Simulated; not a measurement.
# Phonons of AlP, coloured by their Grüneisen parameters

AlP (space group F4̄3m, No. 216), a = 5.432 Å. Phonons computed with LDA in Quantum ESPRESSO and phonopy by finite displacements in a 3 × 3 × 3 supercell.

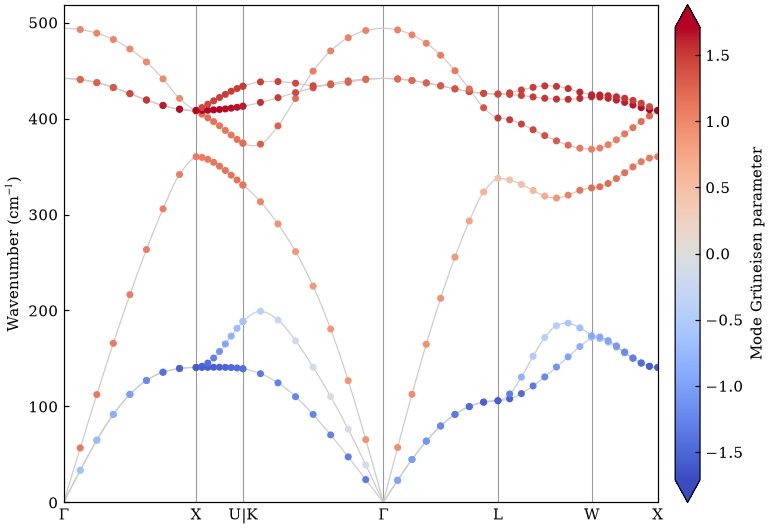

The Grüneisen parameter of a mode, −d ln ω / d ln V, tells how its frequency responds to a change of volume; here it comes from phonons at 98.5 and 101.5 % of the volume. Apart from Γ itself it runs on this path from −1.58 (at X, 141 cm⁻¹) to 1.72 (at X, 408 cm⁻¹). 33 % of the points are negative: these modes stiffen as the crystal expands, and where they dominate, at low temperature, they can make it contract on heating.

Measured cost of this study's runs, whether or not they are used above (LDA, AlP, cutoff 40 Ry), on shared hosts:

| program | run | atoms | k-mesh | supercell | hardware | runs | wall time |
| --- | --- | --- | --- | --- | --- | --- | --- |
| Quantum ESPRESSO's pw.x | SCF | 2 | 6×6×6 | – | 8 MPI ranks of Arm Neoverse V2 | 1 | 1.2 s |
| Quantum ESPRESSO's pw.x | cell relaxation | 2 | 8×8×8 | – | 8 MPI ranks of Arm Neoverse V2 | 1 | 3.9 s |
| Quantum ESPRESSO's pw.x | SCF | 2 | 8×8×8 | – | 8 MPI ranks of Arm Neoverse V2 | 6 | 1.6 to 1.7 s each |
| Quantum ESPRESSO's ph.x | phonons by linear response | 2 | 8×8×8 | – | 8 MPI ranks of Arm Neoverse V2 | 6 | 13 to 15 s each |
| Quantum ESPRESSO's pw.x | SCF | 54 in the unit cell | 2×2×2 | 3×3×3 | 4 MPI ranks of Arm Neoverse V2 | 7 | 9.6 to 10 min each |

Each time is that of one step. Some steps read the files of earlier runs, which need not all be listed here.

[This study's Quantum ESPRESSO runs used version 7.5.]
